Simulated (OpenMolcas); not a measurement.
# Ag²⁺ among point charges: CASSCF and CASPT2 levels and susceptibility

Aim: the splitting of the states of Ag²⁺ in the field of 6 point charges, its lowest levels with spin-orbit coupling and its magnetic susceptibility.

Method: state-averaged CASSCF and CASPT2, spin-orbit coupling by RASSI with atomic mean-field integrals. Code: OpenMolcas 26.06.

### 1 The system

| Item | Value |
| --- | --- |
| Species | Ag²⁺ (silver, Z = 47, 45 electrons) |
| Basis | ANO-RCC-VDZP [6s5p3d1f], 43 functions |
| Scalar Hamiltonian | DKH2, point nucleus |
| Inactive shells | 1s 2s 2p 3s 3p 3d 4s 4p |
| Active space | 9 electrons in 5 orbitals (4d) |
| Some configurations of this space | 4d9 |
| Orbitals | optimised for each spin and parity, averaged over all roots |

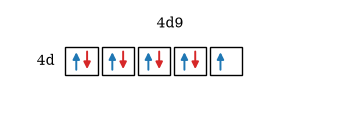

Outer shells as boxes.

The ion sits among 6 point charges of -1.7 e arranged as a tetragonal octahedron (D4h), 2.42 Å from the ion, with the axial distance 2.783 Å.

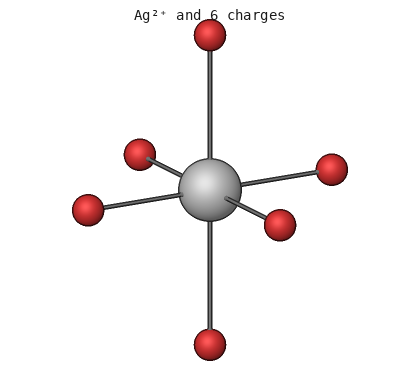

The ion and the point charges (red).

The work runs as a chain of OpenMolcas steps in one folder; each step below is one input file. Labels, J, g values, rates, χT and fits are worked out afterwards by a script from the matrices that RASSI stores. The input lists half of the charges; inversion (Group=XYZ) makes the rest.

### 2 GATEWAY and SEWARD: basis and integrals

Contents of a.inp:

```
&GATEWAY
Coord
1

Ag 0.0 0.0 0.0
Basis=ANO-RCC-VDZP
Group=XYZ
NoMove
AngMom=0.0 0.0 0.0
AMFI
XField
3 Angstrom 0
2.420000 0.000000 0.000000 -1.700000
0.000000 2.420000 0.000000 -1.700000
0.000000 0.000000 2.783000 -1.700000
&SEWARD
```

The run is started by

```bash
$ OMP_NUM_THREADS=1 MOLCAS_MEM=1689 MOLCAS_PROJECT=a pymolcas a.inp > a.log
```

The log of the run:

```text
Basis set label: AG.ANO-RCC...6S5P3D1F.

      Electronic valence basis set:
      ------------------
      Associated Effective Charge  47.000000 au
      Associated Actual Charge     47.000000 au
      Nuclear Model: Point charge

      Shell  nPrim  nBasis  Cartesian Spherical Contaminant
         s      21       6        X
         p      18       5        X
         d      13       3                 X
         f       6       1                 X
                  Relativistic Douglas-Kroll-Hess integrals:
                    - DKH order of Hamiltonian: 2
                    - DKH order of Properties : 0
                  Atomic mean-field integrals
```

### 3 CASSCF: doublets of even parity, 5 roots

Contents of a.inp:

```
&RASSCF
FileOrb=start.orb
Symmetry=1
Spin=2
nActEl=9 0 0
Inactive=9 9
Ras2=5 0
CIRoot=5 5 1
SDav=5
CIMx=300
Iter=120 100
PrWF=0.3
OrbListing=Nothing
MaxOrb=0
>>> COPY $Project.JobIph JOB001
```

start.orb holds the contracted functions of the basis, ordered by shell, or the orbitals of the step before.

The log of the run (excerpt; [...] marks lines left out):

```text
[...]
      Number of active orbitals                  5
[...]
      Spin quantum number                      0.5
[...]
      Active orbitals                            5   0
[...]
      Number of CSFs                             5
      Number of root(s) required                 5
[...]
      Convergence after 10 iterations
[...]
      Natural orbitals and occupation numbers for root  1
      sym 1:   1.000000   2.000000   2.000000   2.000000   2.000000
      Natural orbitals and occupation numbers for root  2
      sym 1:   1.000000   2.000000   2.000000   2.000000   2.000000
      Natural orbitals and occupation numbers for root  3
      sym 1:   2.000000   2.000000   1.000000   2.000000   2.000000
::    RASSCF root number  1 Total energy:  -5315.18103757
::    RASSCF root number  2 Total energy:  -5315.16777171
::    RASSCF root number  3 Total energy:  -5315.16483099
::    RASSCF root number  4 Total energy:  -5315.15900074
::    RASSCF root number  5 Total energy:  -5315.15900074
```

### 4 State interaction with spin-orbit coupling

Contents of a.inp:

```
&RASSI
NrOfJobIphs=1 5
1 2 3 4 5
IphNames
JOB001
EJob
SpinOrbit
DIPRint=1.0
SOCoupling=1000.0
Subsets=2
Property=9
'ANGMOM' 1 'ANGMOM' 2 'ANGMOM' 3 'MLTPL  1' 1 'MLTPL  1' 2 'MLTPL  1' 3
'AMFI' 1 'AMFI' 2 'AMFI' 3
SOProperty=3
'ANGMOM' 1 'ANGMOM' 2 'ANGMOM' 3
```

The run is started by

```bash
$ OMP_NUM_THREADS=1 MOLCAS_MEM=1689 MOLCAS_PROJECT=a pymolcas a.inp > a.log
```

The log of the run (excerpt; [...] marks lines left out):

```text
SPIN-FREE ENERGIES:
  (Shifted by EMIN (a.u.) =      -5315.1810375726)
 SF State       Relative EMIN(au)   Rel lowest level(eV)    D:o, cm**(-1)      L_eff
     1             0.0000000000        0.0000000000              0.0000         2.0
     2             0.0132658590        0.3609824119           2911.5195         2.0
     3             0.0162065851        0.4410036458           3556.9343         2.0
     4             0.0220368357        0.5996528475           4836.5264         2.0
     5             0.0220368357        0.5996528475           4836.5264         2.0
     Dipole printing threshold changed to   1.00000000E+00
Eigenvalues of complex Hamiltonian:
   -----------------------------------
  (Shifted by EMIN (a.u.) =      -5315.1810375726)
 SO State       Relative EMIN(au)   Rel lowest level(eV)    D:o, cm**(-1)     J-value
     1            -0.0045386519        0.0000000000              0.0000         1.2
     2            -0.0045386519        0.0000000000              0.0000         1.2
     3             0.0098216590        0.3907639646           3151.7239         2.4
     4             0.0098216590        0.3907639646           3151.7239         2.4
     5             0.0100264914        0.3963377382           3196.6794         1.9
     6             0.0100264914        0.3963377382           3196.6794         1.9
     7             0.0256872277        0.8224880831           6633.8138         1.0
     8             0.0256872277        0.8224880831           6633.8138         1.0
     9             0.0325493892        1.0092170120           8139.8842         1.5
    10             0.0325493892        1.0092170120           8139.8842         1.5
Weights of the five most important spin-orbit-free states for each spin-orbit state.
[...]
```

Time for these steps: 1.8 s (1 thread of Arm Neoverse V1, shared host).

Spin-free states, with their symmetry labels:

```tsv
state	degeneracy	E (cm-1)	free-ion L (%)
2B1	1	0	D (100)
2B2	1	2912	D (100)
2A1	1	3557	D (100)
2E	2	4837	D (100)
```

With spin-orbit coupling:

| E (cm-1) | Degeneracy | Label | 2S+1 | g |
| --- | --- | --- | --- | --- |
| 0.0 | 2 | E3/2 | 2 | 1.88 1.88 4.71 |
| 3152 | 2 | E1/2 | 2 | 1.44 3.64 3.64 |
| 3197 | 2 | E3/2 | 2 | 1.87 1.91 1.91 |
| 6634 | 2 | E3/2 | 2 | 0.03 0.03 2.84 |
| 8140 | 2 | E1/2 | 2 | 0.56 1.64 1.64 |

Principal g values are given for doublets only; a zero marks a field direction without first-order Zeeman splitting.

Powder χT (cm³ K/mol): 0.91 at 2 K, 0.91 at 5 K, 0.92 at 10 K, 0.92 at 20 K, 0.93 at 50 K, 0.94 at 100 K, 0.95 at 150 K, 0.96 at 200 K, 0.98 at 250 K, 0.99 at 300 K.

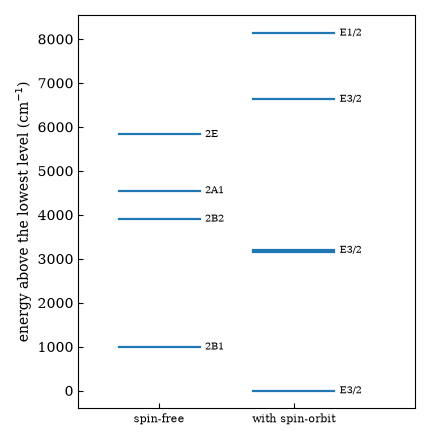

The states in the field without (left) and with (right) spin-orbit coupling.

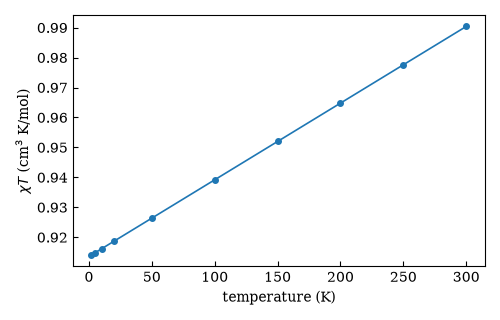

χT against temperature.

### 5 CASPT2: IPEA 0.25, imaginary shift 0.1 (closed shells correlated: 4s 4p)

Contents of a.inp:

```
>>> COPY JOB001 $Project.JobIph
&CASPT2
Multistate=5 1 2 3 4 5
NoMult
Frozen=8 6
IPEA=0.25
Imaginary=0.1
MaxIter=60
WThr=0.0 0.3 0.05
PrWF=0.5
NoMix
```

The log of the run:

```text
Orbital specifications:
      -----------------------

      Symmetry species                           1   2
                                                ag  au
      Frozen orbitals                            8   6
      Inactive orbitals                          1   3
      Active orbitals                            5   0
      Secondary orbitals                         7  13
      Deleted orbitals                           0   0
      Number of basis functions                 21  22
Type of calculation                        SS-CASPT2
      Fock operator                              state-specific
      IPEA shift                                 0.25
      Real shift                                 0.00
      Imaginary shift                            0.10
      The input orbitals will be transformed to quasi-canonical
Reference energy:       -5315.1810375726
      E2 (Non-variational):      -0.3381537081
      Shift correction:          -0.0001280392
      E2 (Variational):          -0.3382817473
      Total energy:           -5315.5193193198
      Residual norm:              0.0000000937
      Reference weight:           0.94080
      Contributions to the CASPT2 correlation energy
      Active & Virtual Only:         -0.1918646841
      One Inactive Excited:          -0.1093485266
      Two Inactive Excited:          -0.0369404974
Reference energy:       -5315.1677717136
      E2 (Non-variational):      -0.3371765762
      Shift correction:          -0.0001274417
      E2 (Variational):          -0.3373040179
      Total energy:           -5315.5050757315
      Residual norm:              0.0000001262
      Reference weight:           0.94102
      Contributions to the CASPT2 correlation energy
      Active & Virtual Only:         -0.1912446543
      One Inactive Excited:          -0.1090577077
      Two Inactive Excited:          -0.0368742142
::    CASPT2 Root  1     Total energy:  -5315.51931932
::    CASPT2 Root  2     Total energy:  -5315.50507573
::    CASPT2 Root  3     Total energy:  -5315.50243454
::    CASPT2 Root  4     Total energy:  -5315.49611363
::    CASPT2 Root  5     Total energy:  -5315.49611363
```

This run took 0.57 s in all on 1 thread of Arm Neoverse V1, shared host.

SS-CASPT2: lowest energy less the reference's lowest, -0.3383 hartree; reference weights 0.941.

States without spin-orbit coupling:

```tsv
state	degeneracy	E (cm-1)	free-ion L (%)
2B1	1	0	D (100)
2B2	1	3126	D (100)
2A1	1	3706	D (100)
2E	2	5093	D (100)
```

With spin-orbit coupling:

| E (cm-1) | Degeneracy | Label | 2S+1 | g |
| --- | --- | --- | --- | --- |
| 0 | 2 | E3/2 | 2 | 1.91 1.91 4.63 |
| 3290 | 2 | E1/2 | 2 | 1.46 3.64 3.64 |
| 3390 | 2 | E3/2 | 2 | 1.78 1.96 1.96 |
| 6810 | 2 | E3/2 | 2 | 0.05 0.05 2.85 |
| 8330 | 2 | E1/2 | 2 | 0.54 1.63 1.63 |

Powder χT (cm³ K/mol): 0.90 at 2 K, 0.90 at 5 K, 0.90 at 10 K, 0.90 at 20 K, 0.91 at 50 K, 0.92 at 100 K, 0.93 at 150 K, 0.95 at 200 K, 0.96 at 250 K, 0.97 at 300 K.

### 6 The methods side by side

A. CASSCF
B. SS-CASPT2, IPEA 0.25, imaginary shift 0.1 (closed shells correlated: 4s 4p)

```tsv
method	ground state	first state of that spin (cm-1)	first gap with spin-orbit (cm-1)	χT at 300 K
A	2B1	2B2 2912	3151.7	0.99
B	2B1	2B2 3126	3294.2	0.97
```

### 7 What came out

```
                                            quantity                                                                        value
                                              method  SS-CASPT2, IPEA 0.25, imaginary shift 0.1 (closed shells correlated: 4s 4p)
                              spin-free ground state                                              2B1, 1-fold in its orbital part
first state of the same spin within the active space                                                             2B2 at 3130 cm⁻¹
                                        lowest level                                            2-fold E3/2, g = 1.91, 1.91, 4.63
                                          next level                                                                  3294.2 cm⁻¹
                                         χT at 300 K                                                               0.97 cm³ K/mol
                           effective moment at 300 K                                                                      2.79 μB
```

Cost by method:

```tsv
method	time of its own steps	time with the reference
A. CASSCF	1.8 s	1.8 s
B. SS-CASPT2, IPEA 0.25, imaginary shift 0.1, +4s 4p	0.57 s	2.4 s
```

Times are of one thread on a shared host.

In words: The spin-free ground state (2B1) comes to 100 % from free-ion D terms and keeps the highest spin of the shell. χT at 300 K is 0.97, against 0.38 cm³ K/mol for the spin alone, so orbital moment adds to it. The field of point charges can differ much from that of real complexes. Point charges carry no covalency, so the field is a model and not that of real ligands.
